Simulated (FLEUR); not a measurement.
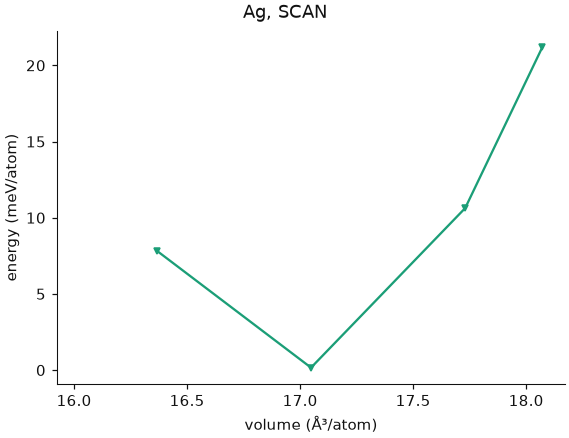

The picture above shows the energy against volume for Ag, space group Fm-3m (No. 225).

The given structure:
```yaml
crystal:
  lattice:
    - [0.00000, 2.04275, 2.04275]
    - [2.04275, 0.00000, 2.04275]
    - [2.04275, 2.04275, 0.00000]
  atoms:
    - { symbol: Ag, position: [0.00000, 0.00000, 0.00000] }
```

Calculation (FLEUR MaX-R8.1 (later development tree)): all-electron LAPW DFT, no spin polarisation; energies at scaled volumes of the given cell, shape and fractions fixed, counted from the fit's minimum, third-order Birch-Murnaghan fit. Level: SCAN.

- k mesh: 11×11×11
- occupations: Fermi–Dirac
- smearing width: 0.05 eV
- potentials: all electron
- program settings: basis FLAPW, kmax 4.1 1/bohr

The point at volume 16.03 Å³/atom is left out of the plot. What does the calculation give there?

| volume (Å³/atom) | energy (meV/atom) |
| --- | --- |
| 16.03 | 20.40 |
